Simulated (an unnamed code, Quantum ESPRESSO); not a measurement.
## TiSe2 (P-3m1): electron–phonon coupling with Quantum ESPRESSO

Aim: mode couplings and λ of TiSe2 (P-3m1) by double-delta sums in Quantum ESPRESSO. The first relaxation steps of the session are not shown, so no cell shown is the starting entry, unless a step says so.

Main program and level: the unnamed code and Quantum ESPRESSO 7.5; DFT PBE, scalar-relativistic, plane waves, PAW, in the first sound run; inputs show where later runs differ.

### Step 1. The cell after earlier relaxation steps

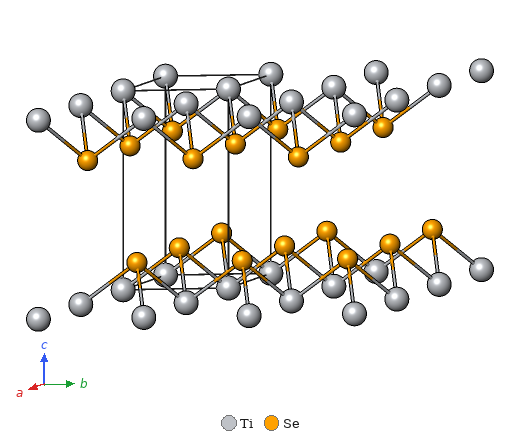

The starting structure, seen slightly off an axis (titanium light grey, selenium orange). 3×3×1 cells are drawn. Bonds to atoms that aren't drawn are left out. Some periodic images of atoms are drawn too.

### Step 2. Tight relaxation

Phonons are second derivatives about the minimum, so the remaining forces must be small: the thresholds are tightened. Earlier relaxation steps are not shown.

File input.yaml:

```yaml
crystal:
  lattice:
    - [3.5427033391, 0.0, 0.0]
    - [-1.7713516695, 3.0680710897, 0.0]
    - [0.0, 0.0, 6.7262013188]
  atoms:
    - { symbol: Ti, position: [0.0, 0.0, 0.0] }
    - { symbol: Se, position: [0.3333333333, 0.6666666667, 0.2299058355] }
    - { symbol: Se, position: [0.6666666667, 0.3333333333, 0.7700941645] }
kpoints:
  mp_grid: { grid: [9, 9, 4] }
hamiltonian:
  xc: pbe
scf:
  occupations: { method: methfessel_paxton, width: 0.2 }
output:
  forces: true
  stress: true
  eigenvalues: true
relax:
  adjacent_minimum: "off"
  f_tol: 0.001
  max_steps: 60
  cell: { stress_tol: 0.01 }
```

Run with:

```console
$ dft run input.yaml --threads 8 --pin off --max-ram 16384MiB --backend cpu --events-out ev --progress --plain --runs-dir out
```

Numbers of over 12 decimals in the logs are rounded to 6 here.

The program printed:

```text
[the first part of the log is left out]
  E_vxc        = -319.060410  (∫ρ·V_xc dr)
  E_paw        = -4868.825129  (= ΣΔE_a)
  E_vpaw       = 269.319924  (= ΣTr[D̂ρ^β])
  E_aug_tail   = -0.001093  (compensation charges beyond the density's cutoff)
  E_ewald      = -4120.973334
  E_smearing   = 0.000477  (= −TS)
  E_closure    = 0.000000  (closes the sum)
  Σ components = -13441.204048   (vs F -13441.204048, Δ=0.00e0)
--- Forces (eV/Å), atoms counted from 1 ---
  atom   1  Ti    -0.00000000     0.00000000     0.00000000
  atom   2  Se    -0.00000000     0.00000000    -0.00005948
  atom   3  Se     0.00000000    -0.00000000     0.00005948
  max |Σ_I F_I| component: 6.94e-18 eV/Å
--- Stress (GPa, compression-positive) ---
       -0.000392       0.000000      -0.000000
        0.000000      -0.000392      -0.000000
       -0.000000      -0.000000       0.000033
  P = ⅓ Tr σ = -0.0003 GPa (-0.003 kbar)
--- Band table (eV; the first three rows and the last of 43) ---
  k-point 0: bands = ["-49.7337", "-39.2948", "-39.2948", "-39.2945", "-39.2945", "-39.2758", "-39.2758", "-39.2755", "-39.2755", "-39.2659", "-39.2656", "-25.9601", "-25.9421", "-25.9421", "-5.7580", "-4.7152", "3.0984", "5.7113", "5.7113", "7.3032", "8.3607", "8.3607", "8.3845", "8.3845", "8.5587", "11.3336", "11.3336"]
  k-point 1: bands = ["-49.7337", "-39.2948", "-39.2948", "-39.2945", "-39.2945", "-39.2758", "-39.2758", "-39.2755", "-39.2755", "-39.2659", "-39.2656", "-25.9601", "-25.9421", "-25.9421", "-5.7123", "-4.7862", "3.3837", "5.7167", "5.7167", "6.5571", "8.3562", "8.3562", "8.3627", "8.3627", "8.8216", "11.3746", "11.3746"]
  k-point 2: bands = ["-49.7337", "-39.2948", "-39.2948", "-39.2945", "-39.2945", "-39.2758", "-39.2758", "-39.2755", "-39.2755", "-39.2659", "-39.2657", "-25.9601", "-25.9421", "-25.9421", "-5.6592", "-4.8641", "3.7748", "5.7222", "5.7222", "5.8606", "8.3351", "8.3351", "8.3579", "8.3579", "8.9497", "11.4155", "11.4155"]
  k-point 42: bands = ["-49.7261", "-39.2940", "-39.2936", "-39.2936", "-39.2933", "-39.2761", "-39.2761", "-39.2758", "-39.2756", "-39.2648", "-39.2648", "-26.0009", "-26.0009", "-25.9385", "-4.1743", "-4.1743", "3.9381", "3.9381", "4.0474", "5.1440", "5.7323", "5.7323", "9.0163", "9.2470", "9.2470", "11.0003", "11.0003"]
--- Relaxed structure (5 steps of the walk, 5 accepted, 1 SCFs on fresh bases) ---
  F+E_penalty+E_count = -13441.20404808 eV   max|allowed force component| = 5.948e-5 eV/Å   (the final SCF, on the basis selected at the relaxed cell)
  cell:  # Å, volume = 73.3687 Å³
    - [3.543182, -2.8871345216204062e-11, 2.241048795382864e-19]
    - [-1.771591, 3.068486, 0]
    - [4.2548709051494605e-19, 1.1400892228970301e-19, 6.748287]
  atoms:
    - { symbol: Ti, position: [0, 0, 0] }
    - { symbol: Se, position: [0.333333, 0.666667, 0.229092] }
    - { symbol: Se, position: [0.666667, 0.333333, 0.770908] }
```

Wall time 3.8 s (8 threads of Arm Neoverse V2, shared host); peak memory 0.5 GiB.

Relaxation path:

| step | energy less that of the first step (eV) | largest force component (eV/Å) | pressure (GPa) | volume (Å³) |
| --- | --- | --- | --- | --- |
| 1 | 0.0000 | 0.0030 | 0.00 | 73.11 |
| 2 | 0.0000 | 0.0047 | 0.01 | 73.19 |
| 3 | 0.0000 | 0.0006 | 0.00 | 73.17 |
| 4 | 0.0000 | 0.0002 | 0.00 | 73.28 |
| 5 | 0.0000 | 0.0001 | 0.00 | 73.37 |
| 6 | 0.0000 | 0.0001 | 0.00 | 73.37 |

The log counts 1 steps on a newly chosen plane-wave basis, not all of them marked here; energy and pressure can jump at such steps.

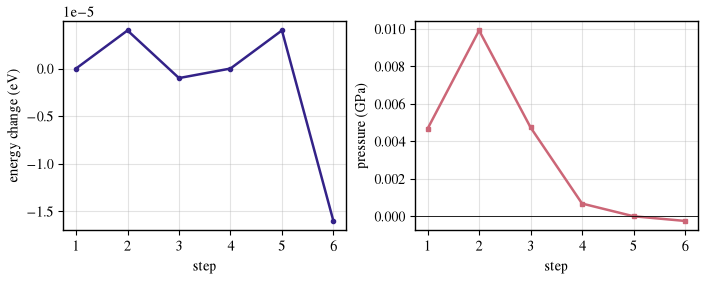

Energy and pressure along the relaxation.

| conventional cell, symmetrised | before | after | change |
| --- | --- | --- | --- |
| a (Å) | 3.543 | 3.543 | +0.0 % |
| b (Å) | 3.543 | 3.543 | +0.0 % |
| c (Å) | 6.726 | 6.748 | +0.3 % |
| volume (Å³/atom) | 24.37 | 24.46 | +0.4 % |

The relaxed structure:

```cif
data_structure
_symmetry_space_group_name_H-M 'P 1'
_symmetry_Int_Tables_number 1
_cell_length_a 3.5432
_cell_length_b 3.5432
_cell_length_c 6.7483
_cell_angle_alpha 90.000
_cell_angle_beta 90.000
_cell_angle_gamma 120.000
_cell_volume 73.37
loop_
_atom_site_label
_atom_site_type_symbol
_atom_site_fract_x
_atom_site_fract_y
_atom_site_fract_z
_atom_site_occupancy
Ti1 Ti 0.00000 0.00000 0.00000 1
Se2 Se 0.33333 0.66667 0.22909 1
Se3 Se 0.66667 0.33333 0.77091 1
```

This step gave:

```yaml
pressure: -2.50e-4 GPa
volume_per_atom: 24.46 Å³
metallic_on_mesh: yes
gap_on_the_k_mesh: 0 eV
```

The largest force is now 5.9e-5 eV/Å and the largest stress component 3.9e-4 GPa.

### Step 3. Ground state with pw.x

ph.x needs a tightly converged ground state on the same k mesh; the cell is that of the step before.

This step: DFT PBE, scalar-relativistic, plane waves, GBRV ultrasoft pseudopotentials (Quantum ESPRESSO 7.5).

File pw.in:

```
 &control
    calculation='scf',
    prefix='x',
    outdir='./tmp',
    pseudo_dir='./pseudo',
    tprnfor=.true.,
    tstress=.true.,
 /
 &system
    ibrav=4,
    celldm(1)=6.69564338,
    celldm(3)=1.90458397,
    nat=3,
    ntyp=2,
    ecutwfc=45.0,
    ecutrho=360.0,
    occupations='smearing',
    smearing='fd',
    degauss=0.00734986,
    nbnd=24,
 /
 &electrons
    conv_thr=1.0d-11,
    mixing_beta=0.5,
 /
ATOMIC_SPECIES
 Ti     47.8670  Ti.upf
 Se     78.9710  Se.upf
ATOMIC_POSITIONS crystal
 Ti     0.000000000   0.000000000   0.000000000
 Se     0.333333333   0.666666667   0.229092092
 Se     0.666666667   0.333333333   0.770907908
K_POINTS automatic
 9 9 4 0 0 0
```

Run with:

```console
$ OMP_NUM_THREADS=1 mpirun -n 8 pw.x -nk 8 -in pw.in > pw.x.log
```

The program printed:

```text
Program PWSCF v.7.5

     This program is part of the open-source Quantum ESPRESSO suite
     for quantum simulation of materials; please cite
         "P. Giannozzi et al., J. Phys.:Condens. Matter 21 395502 (2009);
         "P. Giannozzi et al., J. Phys.:Condens. Matter 29 465901 (2017);
         "P. Giannozzi et al., J. Chem. Phys. 152 154105 (2020);
     in publications or presentations arising from this work. More details at

     G-vector sticks info
     --------------------
     sticks:   dense  smooth     PW     G-vecs:    dense   smooth      PW
     Sum        1111     559    163                57011    20233    3347

     Using Slab Decomposition

     bravais-lattice index     =            4
     lattice parameter (alat)  =       6.6956  a.u.
     unit-cell volume          =     495.1168 (a.u.)^3
     number of atoms/cell      =            3
     number of atomic types    =            2
     number of electrons       =        24.00
     number of Kohn-Sham states=           24
     kinetic-energy cutoff     =      45.0000  Ry
     charge density cutoff     =     360.0000  Ry
     scf convergence threshold =      1.0E-11
     mixing beta               =       0.5000
     number of iterations used =            8  plain     mixing
     Exchange-correlation= SLA  PW   PBE  PBE
                           (   1   4   3   4   0   0   0)

     celldm(1)=   6.695643  celldm(2)=   0.000000  celldm(3)=   1.904584
     celldm(4)=   0.000000  celldm(5)=   0.000000  celldm(6)=   0.000000

     crystal axes: (cart. coord. in units of alat)
               a(1) = (   1.000000   0.000000   0.000000 )
               a(2) = (  -0.500000   0.866025   0.000000 )
               a(3) = (   0.000000   0.000000   1.904584 )

     reciprocal axes: (cart. coord. in units 2 pi/alat)
               b(1) = (  1.000000  0.577350 -0.000000 )
               b(2) = (  0.000000  1.154701  0.000000 )
               b(3) = (  0.000000 -0.000000  0.525049 )

     PseudoPot. # 1 for Ti read from file:
     ./pseudo/Ti.upf
     Pseudo is Ultrasoft + core correction, Zval = 12.0
     Using radial grid of  851 points,  6 beta functions with:
                l(1) =   0
                l(2) =   0
                l(3) =   1
                l(4) =   1
                l(5) =   2
                l(6) =   2
     Q(r) pseudized with  6 coefficients,  rinner =    1.000   1.000   1.000
                                                       1.000   1.000

     PseudoPot. # 2 for Se read from file:
     ./pseudo/Se.upf
     Pseudo is Ultrasoft + core correction, Zval =  6.0
     Using radial grid of  877 points,  6 beta functions with:
                l(1) =   0
                l(2) =   0
                l(3) =   1
                l(4) =   1
                l(5) =   2
                l(6) =   2
     Q(r) pseudized with  8 coefficients,  rinner =    1.300   1.300   1.300
                                                       1.300   1.300

     atomic species   valence    mass     pseudopotential
     Ti               12.00    47.86700     Ti( 1.00)
     Se                6.00    78.97100     Se( 1.00)

     12 Sym. Ops., with inversion, found

   Cartesian axes

     site n.     atom                  positions (alat units)
         1        Ti     tau(   1) = (   0.0000000   0.0000000   0.0000000  )
         2        Se     tau(   2) = (  -0.0000000   0.5773503   0.4363251  )
         3        Se     tau(   3) = (   0.5000000   0.2886751   1.4682588  )

     number of k points=    43  Fermi-Dirac smearing, width (Ry)=  0.0073
                       cart. coord. in units 2pi/alat
        k(    1) = (   0.0000000   0.0000000   0.0000000), wk =   0.0061728
        k(    2) = (   0.0000000   0.0000000   0.1312623), wk =   0.0123457
        k(    3) = (   0.0000000   0.0000000  -0.2625245), wk =   0.0061728
        k(    4) = (   0.0000000   0.1283001   0.0000000), wk =   0.0370370
        k(    5) = (   0.0000000   0.1283001   0.1312623), wk =   0.0370370
        k(    6) = (   0.0000000   0.1283001  -0.2625245), wk =   0.0370370
        k(    7) = (   0.0000000   0.2566001   0.0000000), wk =   0.0370370
        k(    8) = (   0.0000000   0.2566001   0.1312623), wk =   0.0370370
        k(    9) = (   0.0000000   0.2566001  -0.2625245), wk =   0.0370370
        k(   10) = (   0.0000000   0.3849002   0.0000000), wk =   0.0370370
        k(   11) = (   0.0000000   0.3849002   0.1312623), wk =   0.0370370
        k(   12) = (   0.0000000   0.3849002  -0.2625245), wk =   0.0370370
        k(   13) = (   0.0000000   0.5132002   0.0000000), wk =   0.0370370
        k(   14) = (   0.0000000   0.5132002   0.1312623), wk =   0.0370370
        k(   15) = (   0.0000000   0.5132002  -0.2625245), wk =   0.0370370
        k(   16) = (   0.1111111   0.1924501   0.0000000), wk =   0.0370370
[...]
k(   36) = (   0.3333333   0.5773503  -0.2625245), wk =   0.0123457
        k(   37) = (   0.0000000   0.1283001  -0.1312623), wk =   0.0370370
        k(   38) = (   0.0000000   0.2566001  -0.1312623), wk =   0.0370370
        k(   39) = (   0.0000000   0.3849002  -0.1312623), wk =   0.0370370
        k(   40) = (   0.0000000   0.5132002  -0.1312623), wk =   0.0370370
        k(   41) = (  -0.1111111   0.3207501  -0.1312623), wk =   0.0740741
        k(   42) = (  -0.1111111   0.4490502  -0.1312623), wk =   0.0740741
        k(   43) = (  -0.2222222   0.5132002  -0.1312623), wk =   0.0740741

     Dense  grid:    57011 G-vectors     FFT dimensions: (  45,  45,  80)

     Smooth grid:    20233 G-vectors     FFT dimensions: (  30,  30,  60)

     Check: negative core charge=   -0.000004

     Initial potential from superposition of free atoms

     starting charge      22.9998, renormalised to      24.0000

     negative rho (up, down):  1.038E-03 0.000E+00
     Starting wfcs are   18 randomized atomic wfcs +    6 random wfcs

     Self-consistent Calculation

     iteration #  1     ecut=    45.00 Ry     beta= 0.50
     Davidson diagonalization with overlap
     ethr =  1.00E-02,  avg # of iterations =  6.0

     negative rho (up, down):  6.418E-04 0.000E+00

     total energy              =    -206.59376084 Ry
     estimated scf accuracy    <       0.29895379 Ry

     iteration #  2     ecut=    45.00 Ry     beta= 0.50
     Davidson diagonalization with overlap
     ethr =  1.25E-03,  avg # of iterations =  2.1

     negative rho (up, down):  8.749E-04 0.000E+00

     total energy              =    -206.57675799 Ry
     estimated scf accuracy    <       0.76030834 Ry

[...]
negative rho (up, down):  5.694E-04 0.000E+00

     total energy              =    -206.70461876 Ry
     estimated scf accuracy    <          2.5E-09 Ry

     iteration # 11     ecut=    45.00 Ry     beta= 0.50
     Davidson diagonalization with overlap
     ethr =  1.03E-11,  avg # of iterations =  4.9

     negative rho (up, down):  5.694E-04 0.000E+00

     total energy              =    -206.70461876 Ry
     estimated scf accuracy    <          2.8E-09 Ry

     iteration # 12     ecut=    45.00 Ry     beta= 0.50
     Davidson diagonalization with overlap
     ethr =  1.03E-11,  avg # of iterations =  1.0

     negative rho (up, down):  5.694E-04 0.000E+00

     total energy              =    -206.70461876 Ry
     estimated scf accuracy    <          1.1E-11 Ry

     iteration # 13     ecut=    45.00 Ry     beta= 0.50
     Davidson diagonalization with overlap
     ethr =  1.00E-13,  avg # of iterations =  6.2

     negative rho (up, down):  5.694E-04 0.000E+00

     End of self-consistent calculation

          k = 0.0000 0.0000 0.0000 (  2541 PWs)   bands (ev):

   -51.2845 -27.5066 -27.4929 -27.4929  -7.3175  -6.2738   1.5421   4.1575
     4.1575   5.7463   6.8140   6.8140   6.8271   6.8271   7.0103   9.7877
     9.7877  11.5811  12.2699  15.8691  15.8691  15.9672  18.3942  18.3942

          k = 0.0000 0.0000 0.1313 (  2517 PWs)   bands (ev):

   -51.2845 -27.5066 -27.4929 -27.4929  -7.2719  -6.3447   1.8275   4.1630
     4.1630   4.9997   6.8013   6.8013   6.8135   6.8135   7.2740   9.8288
     9.8288  12.2555  12.3919  15.3661  15.8625  15.8625  17.8250  18.1266

          k = 0.0000 0.0000-0.2625 (  2500 PWs)   bands (ev):

   -51.2845 -27.5066 -27.4929 -27.4929  -7.2189  -6.4224   2.2190   4.1685
     4.1685   4.3025   6.7778   6.7778   6.8112   6.8112   7.4028   9.8698
     9.8698  12.3958  13.4943  14.4167  15.8535  15.8535  17.2635  17.9162

          k = 0.0000 0.1283 0.0000 (  2521 PWs)   bands (ev):

   -51.2837 -27.5046 -27.5028 -27.4952  -7.1898  -6.2195   1.7087   3.7753
     4.1913   5.5835   5.9120   6.1231   6.8769   7.4020   7.4370   9.3087
     9.6848  12.1946  13.1260  15.4864  16.1720  16.3859  17.0461  17.5474

          k = 0.0000 0.1283 0.1313 (  2522 PWs)   bands (ev):

   -51.2837 -27.5046 -27.5028 -27.4952  -7.1456  -6.2858   1.9766   3.6996
     4.1890   5.3109   5.5806   6.1284   6.9332   7.4439   7.6518   9.2744
     9.6613  12.8238  13.2459  15.1808  15.7597  16.4444  16.7083  17.6588

          k = 0.0000 0.1283-0.2625 (  2494 PWs)   bands (ev):

   -51.2837 -27.5046 -27.5028 -27.4952  -7.0931  -6.3605   2.3649   3.5000
[...]
k = 0.0000 0.2566 0.0000 (  2528 PWs)   bands (ev):

[...]
k = 0.0000 0.2566 0.1313 (  2519 PWs)   bands (ev):

[...]
k = 0.0000 0.2566-0.2625 (  2514 PWs)   bands (ev):

[...]
k = 0.0000 0.3849 0.0000 (  2526 PWs)   bands (ev):

[...]
k = 0.0000 0.3849 0.1313 (  2528 PWs)   bands (ev):

[...]
k = 0.0000 0.3849-0.2625 (  2524 PWs)   bands (ev):

[...]
k = 0.0000 0.5132 0.0000 (  2532 PWs)   bands (ev):

[...]
k = 0.0000 0.5132 0.1313 (  2531 PWs)   bands (ev):

[...]
k = 0.0000 0.5132-0.2625 (  2534 PWs)   bands (ev):

[...]
k = 0.1111 0.1925 0.0000 (  2533 PWs)   bands (ev):

[...]
k = 0.1111 0.1925 0.1313 (  2511 PWs)   bands (ev):

[...]
k = 0.1111 0.1925-0.2625 (  2500 PWs)   bands (ev):

[...]
k = 0.1111 0.3208 0.0000 (  2517 PWs)   bands (ev):

[...]
k = 0.1111 0.3208 0.1313 (  2519 PWs)   bands (ev):

[...]
k = 0.1111 0.3208-0.2625 (  2520 PWs)   bands (ev):

[...]
k = 0.1111 0.4491 0.0000 (  2535 PWs)   bands (ev):

[...]
k = 0.1111 0.4491 0.1313 (  2523 PWs)   bands (ev):

[...]
k = 0.1111 0.4491-0.2625 (  2532 PWs)   bands (ev):

[...]
k = 0.1111 0.5774 0.0000 (  2520 PWs)   bands (ev):

[...]
k = 0.1111 0.5774 0.1313 (  2529 PWs)   bands (ev):

[...]
k = 0.1111 0.5774-0.2625 (  2532 PWs)   bands (ev):

[...]
k = 0.2222 0.3849 0.0000 (  2513 PWs)   bands (ev):

[...]
k = 0.2222 0.3849 0.1313 (  2530 PWs)   bands (ev):

[...]
k = 0.2222 0.3849-0.2625 (  2512 PWs)   bands (ev):

[...]
k = 0.2222 0.5132 0.0000 (  2530 PWs)   bands (ev):

[...]
k = 0.2222 0.5132 0.1313 (  2534 PWs)   bands (ev):

[...]
k = 0.2222 0.5132-0.2625 (  2542 PWs)   bands (ev):

[...]
k = 0.3333 0.5774 0.0000 (  2559 PWs)   bands (ev):

[...]
k = 0.3333 0.5774 0.1313 (  2538 PWs)   bands (ev):

[...]
k = 0.3333 0.5774-0.2625 (  2520 PWs)   bands (ev):

[...]
k = 0.0000 0.1283-0.1313 (  2522 PWs)   bands (ev):

[...]
k = 0.0000 0.2566-0.1313 (  2519 PWs)   bands (ev):

[...]
k = 0.0000 0.3849-0.1313 (  2528 PWs)   bands (ev):

[...]
k = 0.0000 0.5132-0.1313 (  2531 PWs)   bands (ev):

[...]
k =-0.1111 0.3208-0.1313 (  2519 PWs)   bands (ev):

[...]
3.3950   4.1786   4.7606   5.1643   6.9798   7.5646   7.9708   9.1320
     9.5173  13.0613  14.4881  14.9515  15.1953  16.1355  16.5740  16.8450

          k =-0.1111 0.4491-0.1313 (  2523 PWs)   bands (ev):

   -51.2780 -27.5657 -27.5157 -27.4898  -6.0624  -5.8706   1.8720   2.4556
     3.6623   3.9100   4.4968   4.6261   6.9035   7.6611   7.9595   9.2517
     9.9324  12.2010  13.7877  14.4817  14.8639  15.6678  16.9028  17.9407

          k =-0.2222 0.5132-0.1313 (  2534 PWs)   bands (ev):

   -51.2769 -27.5641 -27.5325 -27.4872  -5.8224  -5.7792   1.9108   2.4144
     3.3049   3.7427   4.0353   4.2951   7.3089   7.6965   7.8858   8.9734
     9.7253  12.6886  13.8464  14.4944  15.5510  15.9413  17.1847  17.6858

     the Fermi energy is     6.2847 ev

!    total energy              =    -206.70461876 Ry
     estimated scf accuracy    <          5.4E-13 Ry
     smearing contrib. (-TS)   =      -0.00187673 Ry
     internal energy E=F+TS    =    -206.70274203 Ry

     The total energy is F=E-TS. E is the sum of the following terms:
     one-electron contribution =    -103.01660715 Ry
     hartree contribution      =      58.44078857 Ry
     xc contribution           =     -77.43340363 Ry
     ewald contribution        =     -84.69351983 Ry

     convergence has been achieved in  13 iterations

     negative rho (up, down):  5.694E-04 0.000E+00

     Forces acting on atoms (cartesian axes, Ry/au):

     atom    1 type  1   force =     0.00000000   -0.00000000    0.00000000
     atom    2 type  2   force =    -0.00000000   -0.00000000    0.00114629
     atom    3 type  2   force =     0.00000000    0.00000000   -0.00114629

     Total force =     0.001621     Total SCF correction =     0.000001

     Computing stress (Cartesian axis) and pressure

     negative rho (up, down):  5.694E-04 0.000E+00
          total   stress  (Ry/bohr**3)                   (kbar)     P=       -0.21
  -0.00000818  -0.00000000   0.00000000           -1.20       -0.00        0.00
  -0.00000000  -0.00000818   0.00000000           -0.00       -1.20        0.00
   0.00000000   0.00000000   0.00001204            0.00        0.00        1.77

     Writing all to output data dir ./tmp/x.save/ :
     XML data file, charge density, pseudopotentials, collected wavefunctions

   JOB DONE.
```

This step gave:

```yaml
pressure: -0.021 GPa
```

With these potentials, mesh and smearing the cell is at -0.021 GPa.

[end of part 1 of 2]

[Logs are printed without paths, hosts, clocks, repeated set-up lines and the standing remarks that a program may print on its own settings, such as how far it seeks lower states.]

[Hosts, paths, dates, database ids (printed as entryN), source tags and the programs' standing remarks are cut or masked in the printed files.]
